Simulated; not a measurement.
# Nb_Si (−1) in a 126-atom cell of Si3N4 (P6_3/m), part 2 of 2

Aim: the structure, spin and electronic states of Nb_Si in Si3N4 (P6_3/m) with charge −1. The model is a cell of 126 host atoms with 1 Si taken out and 1 Nb put in.

Plane-wave PAW DFT, PBEsol; relaxation and single points of a defect supercell at fixed charge in a uniform background.

So far: The structure; Geometry, PBEsol.

**2. Geometry, PBEsol (continued)**

Level of this step: plane-wave PAW DFT, PBEsol; relaxation of all atoms of a defect supercell at fixed charge in a uniform background; PAW set soft_1.

Relaxation path:

```csv
step,energy less that of the first step (eV),largest force component (eV/Å)
1,0.0000,10.2849
2,-6.7206,3.9577
3,-9.6382,0.8933
4,-9.9839,0.6615
5,-10.0386,0.1773
6,-10.0452,0.0620
7,-10.0468,0.0289
8,-10.0470,0.0142
```

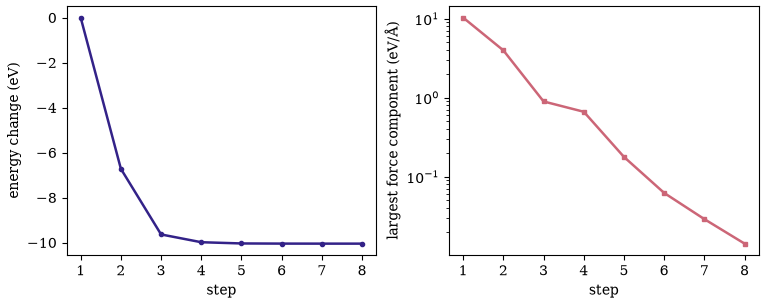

Energy and largest force along the relaxation.

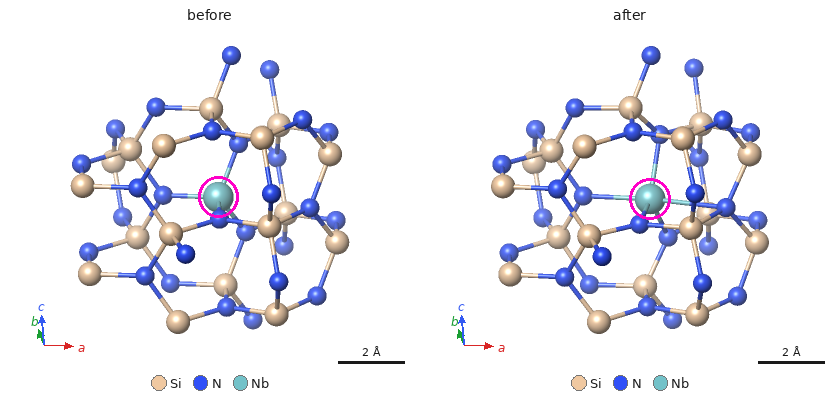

Before and after: the atoms that start within 5 Å of the centre. Nb44, which moves most, is ringed if it is among them.

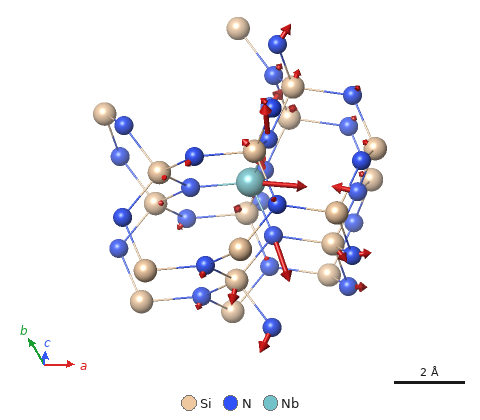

Displacements in the relaxation from the typed sites near the centre, exaggerated, the mean shift taken out; the longest in the cell stands for 0.37 Å.

The atoms that moved most (Å, from the sites as typed, ahead of the random displacement, the mean shift of all atoms taken out):

```csv
atom,dx,dy,dz,length
Nb44,0.334,0.165,0.001,0.373
N62,0.271,-0.239,0.001,0.362
N113,-0.121,0.141,0.239,0.303
N71,-0.119,0.141,-0.238,0.302
N76,0.019,-0.181,0.000,0.182
N83,-0.152,-0.051,0.000,0.160
N119,0.006,0.139,0.027,0.142
Si52,0.047,-0.134,0.000,0.142
```

The largest force component ends at 0.0142 eV/Å, within the tolerance of 0.02 eV/Å. The energy fell by 10.05 eV, counted from the randomly displaced start.

Neighbours of Nb44 at the end:

```csv
atom,distance (Å)
N62,1.962
N71,1.992
N113,1.992
N67,2.127
N83,2.562
Si56,2.812
Si86,2.980
Si2,2.980
Si89,3.039
Si47,3.039
```

**3. Single point**

Defect states can disperse in a cell of this size, so the energy is taken again at a 2×2×2 shifted mesh, on the relaxed structure. This run also reports how far each state near the gap is spread, and the spin density at the nuclei.

The sampling is now a 2×2×2 shifted mesh.

Contents of qm1_M2.point/input.yaml:

```yaml
crystal:
  checkpoint: "../qm1_M2.relax.run"
  host: checkpoint
total_charge: -1
basis:
  ecutwfc: 420
  xc_grid: 2
hamiltonian:
  xc: pbesol
  pseudopotentials: { kind: paw, paw: { folder: soft_1 }, xc_functional: pbe }
kpoints:
  mp_grid: { grid: [2, 2, 2], shift: [0.5, 0.5, 0.5] }
magnetization:
  spin_polarized: true
  initial_magnetization: 2
  spin_locking: { lock_magnetization: hard }
scf:
  occupations: { method: fermi_dirac, width: 0.01 }
  max_iter: 100
output:
  forces: true
  eigenvalues: true
  charged_corrections:
    epsilon: [4.29, 4.29, 4.37]
    static_epsilon: [8.29, 8.29, 8.25]
    defect_position: [0.352834, 0.473222, 0.583333]
  eigenstates: { localisation: true }
  populations: true
  efg: {}
  band_densities: [{ bands: [v1, v1] }, { bands: [c1, c1] }]
  write_density: true
  write_potential: true
  volumetric_format: npy
  elf: true
checkpoint:
  read: "../qm1_M2.relax.run"
  write: "../qm1_M2.point.run"
  compress: false
  write_wavefunctions: false
  write_every: 100000
```

Started as:

```sh
$ dft run input.yaml --threads 4 --pin off --max-ram 15073MiB --backend cpu --events-out ev --progress --plain --runs-dir out
```

Numbers of over 12 decimals in the logs are rounded to 6 here.

The program printed:

```text
[...]
crystal.checkpoint: the structure is that of <dir>, a `relax` run, at its step 8: its result, under pbesol at a charge of -1 e; 126 atoms read, 1 with a starting moment; crystal.structure_sha256 for this input is
Nb: output.efg is read without spin–orbit coupling, which moves field gradients at and beside such atoms by some per cent and up to a factor of two; PAW files take it under magnetization.noncollinear and magnetization.spin_orbit
[...]
Crystal: 126 atoms, lattice volume = 1318.628 Å³
Basis set: ecut = 420 eV, 25805 PW (Γ), exchange–correlation on 180×180×120 points (8 copies of the dense FFT grid, shifted against one another)
Bands: 420, of which v1, the nominal top of the filled ones, is band 293 counted from 1 (292 counted from 0)
Symmetry: 1 space group operations
[...]
k-points: 4 of 8 (time reversal used)
[...]
Stability of the state it starts from, as read at its close in the collinear treatment: not read negative (Ritz values of 1 − χ₀K, real part plus size of imaginary part, from 1.1 to 1.3, by its mixing steps under no symmetry); [...]
Starting moments: Σ|m| = 2 μB on 1 of 126 sites; this step starts from the density that it was given
[...]
iter 1 solved again at ethr=1.37e-7 eV; its pass at ethr=3.10e-3 eV (dr2=8.05e-4 eV) is discarded
[...]
SCF iter   5: F=-64824.110992 eV  HF=-64824.110992 eV  |F-HF|=1.51e-9  |Δ(HF+E_count)|=   3.09e-8  Δρ=3.39e-7 (↑3.39e-7 ↓3.21e-7)  dr2=7.09e-9  dr2_m=1.00e-10  M=2.000 μB ∫|m|=2.110 μB  ethr=7.79e-12  ⟨swp⟩=7.5  Hψ=16811  notcnv=0
SCF 1 converged in 5 iterations: F = -64824.110992 eV  dr2 = 7.09e-9
[...]
SCF converged after 5 iterations
Magnetization: 2.0000 μB (294.0000 up, 292.0000 down)
Absolute magnetization: 2.1129 μB (∫|ρ↑−ρ↓|, with the PAW one-centre terms)
[...]
Per-site moments (μB) at R_I (Å): [(9.010596967929989e-5, 0.711869), (0.00534065, 0.685822), (5.498609900004372e-5, 0.710262), [... 123 left out ...]
Free energy (F): -64824.110992 eV
[...]
Internal energy: -64824.110992 eV  (E = F + TS)
E sigma→0 (E₀):  -64824.110992 eV
Fermi energy:    11.539343 (↑ 11.720710, ↓ 10.052509) eV
[...]
--- Forces (eV/Å), atoms counted from 1 ---
  atom   1  Si    -0.00110823    -0.00384006     0.00119810
  atom   2  Si     0.00056480    -0.00092482    -0.00585101
  [... 41 atoms left out ...]
  atom  44  Nb     0.00324654    -0.01428238    -0.00131982
  [... 4 atoms left out ...]
  atom  49  Si     0.00236735     0.00156656     0.00347596
  [... 12 atoms left out ...]
  atom  62  N     -0.00431497     0.00368507    -0.00421823
  [... 4 atoms left out ...]
  atom  67  N      0.00776205     0.01305662    -0.00752090
  [... 3 atoms left out ...]
  atom  71  N     -0.00254891    -0.00357133     0.00389208
  [... 11 atoms left out ...]
  atom  83  N     -0.00265576     0.00331267     0.00509785
  [... 2 atoms left out ...]
  atom  86  Si    -0.00241552     0.00272571     0.00688934
  [... 4 atoms left out ...]
  atom  91  Si     0.00070905     0.00094036    -0.00123052
  [... 21 atoms left out ...]
  atom 113  N     -0.00026793     0.00065496    -0.00583768
  [... 13 atoms left out ...]
  max |Σ_I F_I| component: 1.91e-5 eV/Å
--- PAW observables at the nuclei: V_zz in 10²¹ V/m², potentials from the cell's mean, atoms counted from 1 ---
  [... 2 lines on atoms farther from the defect left out ...]
  atom   2  Si V_zz =    -1.779113   η = 0.8074   by run symmetry: allowed
            electrostatic potential = -1360.554775 V   contact ρ = 12820.514243 e/Å³   contact ρ_s (e/Å³): all electrons +0.255877, valence +0.263965
  [... 82 lines on atoms farther from the defect left out ...]
  atom  44  Nb V_zz =    +5.632455   η = 0.1308   by run symmetry: allowed
[...]
atom  49  Si V_zz =    -2.563191   η = 0.4425   by run symmetry: allowed
[...]
atom  62  N  V_zz =    +2.960480   η = 0.0987   by run symmetry: allowed
[...]
atom  67  N  V_zz =    -3.179237   η = 0.6008   by run symmetry: allowed
[...]
atom  71  N  V_zz =    +2.870113   η = 0.2297   by run symmetry: allowed
[...]
atom  83  N  V_zz =    -3.405141   η = 0.1052   by run symmetry: allowed
[...]
atom  86  Si V_zz =    -1.778395   η = 0.8065   by run symmetry: allowed
[...]
atom  91  Si V_zz =    -2.563215   η = 0.4427   by run symmetry: allowed
[...]
atom 113  N  V_zz =    +2.870172   η = 0.2290   by run symmetry: allowed
[...]
F Makov-Payne    = n/a  (the rows are of the electrons' constant alone; dft place-levels tells what screens the charge)
[...]
--- Band table (eV; the first three rows and the last of 8) ---
[...]
[... further k-points left out ...]
--- Löwdin populations: 126 sites ---
  site symbol       q [e]    m [muB]
     0     Si      2.6491     0.0003
     1     Si      2.6730     0.0264
  [... 41 atoms left out ...]
    43     Nb     12.1724     1.4937
  [... 4 atoms left out ...]
    48     Si      2.6646     0.0119
  [... 12 atoms left out ...]
    61      N      5.8416    -0.0018
  [... 4 atoms left out ...]
    66      N      5.8610     0.0134
  [... 3 atoms left out ...]
    70      N      5.8466     0.0378
  [... 11 atoms left out ...]
    82      N      5.8629    -0.0069
  [... 2 atoms left out ...]
    85     Si      2.6729     0.0263
  [... 4 atoms left out ...]
    90     Si      2.6645     0.0119
  [... 21 atoms left out ...]
   112      N      5.8466     0.0379
  [... 13 atoms left out ...]
  spilling = 0.013970 (of n_electrons = 586.000000)
--- Band densities, each state counted as filled ---
  window                                       electrons  max residual (eV)  cut levels
  bands: [v1, v1]                    1.000000 + 1.000000             3.8e-4           0
  bands: [c1, c1]                    1.000000 + 1.000000             1.2e-4           0
```

Elapsed: 8.5 min, on 4 threads of Arm Neoverse V1, shared host; peak memory 10 GiB.

Under PBEsol at a 2×2×2 shifted mesh the largest force component on this structure is 0.01 eV/Å.

States next to the filling edge at the first k-point, on the run's own zero (eigenstates.tsv). The participation number counts the atoms that a state is spread over, of 126; bands count from 0.

```csv
spin,band,energy (eV),occupation,participation,largest share on,share
down,286,7.745,1.00,43.5,N24,0.06
down,287,7.832,1.00,54.4,N23,0.04
down,288,7.886,1.00,42.5,N64,0.06
down,289,7.940,1.00,36.2,N62,0.07
down,290,8.019,1.00,37.2,N62,0.11
down,291,8.090,1.00,27.5,N67,0.12
down,292,11.937,0.00,5.1,Nb44,0.42
down,293,12.098,0.00,4.9,Nb44,0.44
down,294,12.577,0.00,20.4,Nb44,0.19
down,295,12.783,0.00,94.5,Nb44,0.04
down,296,12.887,0.00,86.7,Nb44,0.05
up,288,7.878,1.00,40.9,N64,0.06
up,289,7.927,1.00,34.5,N62,0.07
up,290,8.008,1.00,44.7,N62,0.09
up,291,8.065,1.00,32.7,N67,0.09
up,292,10.909,1.00,3.6,Nb44,0.51
up,293,11.141,1.00,3.4,Nb44,0.52
up,294,12.312,0.00,10.7,Nb44,0.27
up,295,12.579,0.00,6.3,Nb44,0.38
up,296,12.759,0.00,84.1,Nb44,0.04
up,297,12.834,0.00,95.4,Nb44,0.04
up,298,12.937,0.00,102.7,Nb44,0.03
```

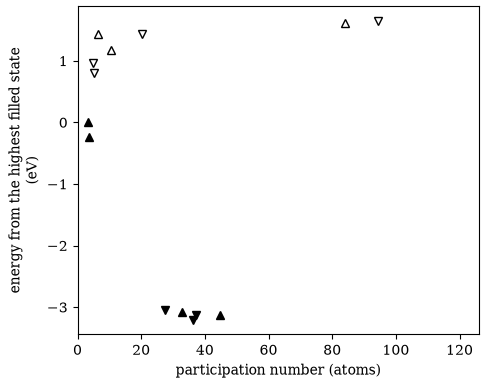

States next to the filling edge at the first k-point: energy against spread. Filled marks are occupied, open marks empty; triangles up and down are the spins.

Under PBEsol at the first k-point of a 2×2×2 shifted mesh, the highest filled state is spin up, spread over 3 of 126 atoms, and the lowest empty one, 0.80 eV above it, is spin down, spread over 5 of 126 atoms.

Valence electrons by atom (Löwdin), nearest atoms first, with the excess over far atoms of the same element, which can also hold differences between inequivalent host sites (the log counts sites from 0):

```csv
atom,distance from the centre (Å),electrons,excess
Nb44,0.37,12.172,-
N67,1.76,5.861,-0.048
N71,2.01,5.847,-0.062
N113,2.02,5.847,-0.062
N62,2.10,5.842,-0.067
N83,2.93,5.863,-0.046
Si2,2.94,2.673,0.024
Si86,2.96,2.673,0.024
```

The largest moments in the atoms' spheres: Nb44 0.62, N113 0.02, N71 0.02, N67 0.01, N77 0.01, Si89 0.01 μB.

Contact couplings A = (2/3) μ0 ge μB gN μN ρs / (2S h), for each element's most abundant magnetic isotope:

```csv
atom,isotope,distance from the centre (Å),contact spin density (e/Å³),A (MHz)
Nb44,93Nb,0.37,-2.36,-191.9
Si91,29Si,3.04,0.323,-21.3
Si49,29Si,3.03,0.323,-21.3
Si52,29Si,3.15,0.298,-19.6
Si56,29Si,3.11,0.269,-17.7
Si2,29Si,2.94,0.256,-16.8
Si86,29Si,2.96,0.255,-16.8
Si89,29Si,3.14,0.239,-15.8
Si47,29Si,3.13,0.239,-15.7
Si59,29Si,3.83,0.142,-9.3
```

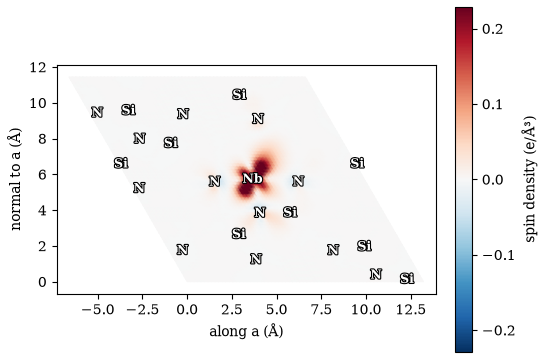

Spin density in the ab plane at fractional z = 0.583, through the centre, with atoms of Si and Nb and N within 0.45 Å of it.

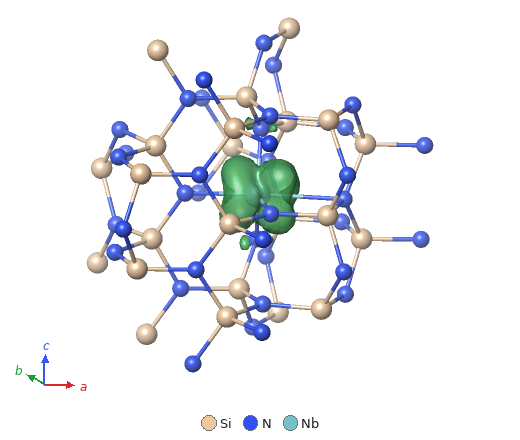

Surface of spin density = 0.069 e/Å³, which holds about 50 % of the integral of its size. Atoms within 5.5 Å of the centre are drawn.

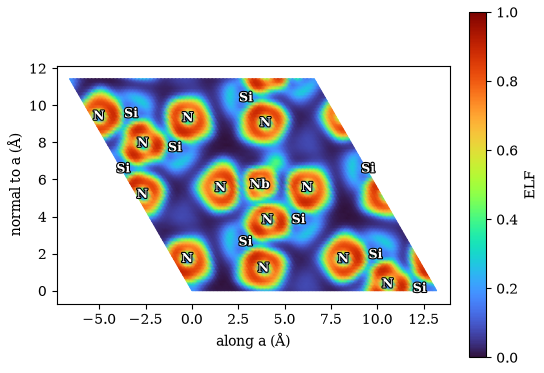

ELF in the ab plane at fractional z = 0.583, through the centre, with atoms of Si and Nb and N within 0.45 Å of it. It is the smooth field of the valence electrons, not physical close to the nuclei.

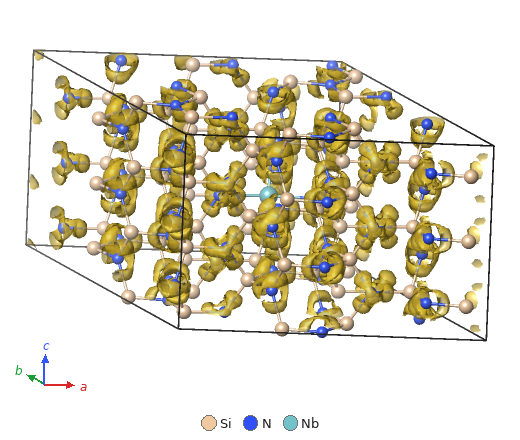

Surface of ELF = 0.82.

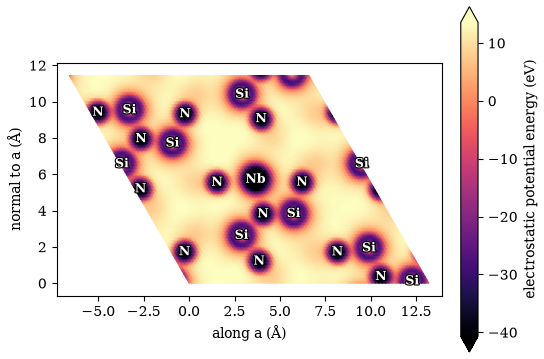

Electrostatic potential energy in the ab plane at fractional z = 0.583, through the centre, with atoms of Si and Nb and N within 0.45 Å of it. With pseudopotentials it is smooth inside the atoms' cores, unlike the true potential.

From the caveats of place-levels on the PBEsol run of this state at a 2×2×2 shifted mesh, each cut to its opening words:

- charge −1 (2 μB): flagged: stability check not made

**4. What came out**

| Item | Value |
| --- | --- |
| charge | −1 |
| total moment | 2.00 μB, locked in the input |
| energy gained in the first finished relaxation of this state as set up | 10.05 eV, from the randomly displaced start |
| largest displacement from the ideal sites | 0.37 Å |
| neighbours of Nb44 | N 1.96, N 1.99, N 1.99, N 2.13, N 2.56, Si 2.81 Å |
| correction by place-levels, image charge and alignment (PBEsol) | 0.03 eV |
| move of Nb44 off its site | 0.37 Å |
| highest filled state at the first k-point | spin up, spread over 3 of 126 atoms |
| lowest empty state at the first k-point | 0.80 eV above it, spin down, spread over 5 of 126 atoms |
| largest contact hyperfine coupling | -192 MHz (93Nb, Nb44) |

At charge −1 the cell relaxes by 10.05 eV from its start (a figure that depends in part on that start) in its first finished relaxation; after the last one (PBEsol) atoms stand up to 0.37 Å from the ideal sites; at the first k-point the highest filled state is spread over 3 of 126 atoms and the lowest empty one lies 0.80 eV above it. place-levels (PBEsol) holds charge −1 at 2 μB (lowest) and 0 μB (0.12 eV over the lowest), and puts (0/−1) at 3.09 eV above the valence top, with a gap of 4.19 eV. The energy fell by 10.047 eV from the randomly displaced start; against the sites as typed, Nb44 ends farthest off, by 0.37 Å, once the mean shift is taken out. Against a neutral run at the same places, place-levels reads the difference in charge as narrow (1.36 Å where it is widest against the cell, wide from 1.51 Å); the carrier so read can be that of either run. Keep in mind: the images are only 8.7 Å apart; PBEsol makes the gap too small and tends to spread out bound carriers.

[Logs are printed without paths, hosts, clocks, repeated set-up lines and the standing remarks that a program may print on its own settings, such as how far it seeks lower states.]

[Hosts, paths, dates, database ids (printed as entryN), source tags and the programs' standing remarks are cut or masked in the printed files.]

[A defect's name tells the site on which it was built; relaxed atoms can leave that site.]

[For some hosts the program warned that the k-mesh of the response run may be too coarse for force constants and the static dielectric constant; such warnings are not shown here.]
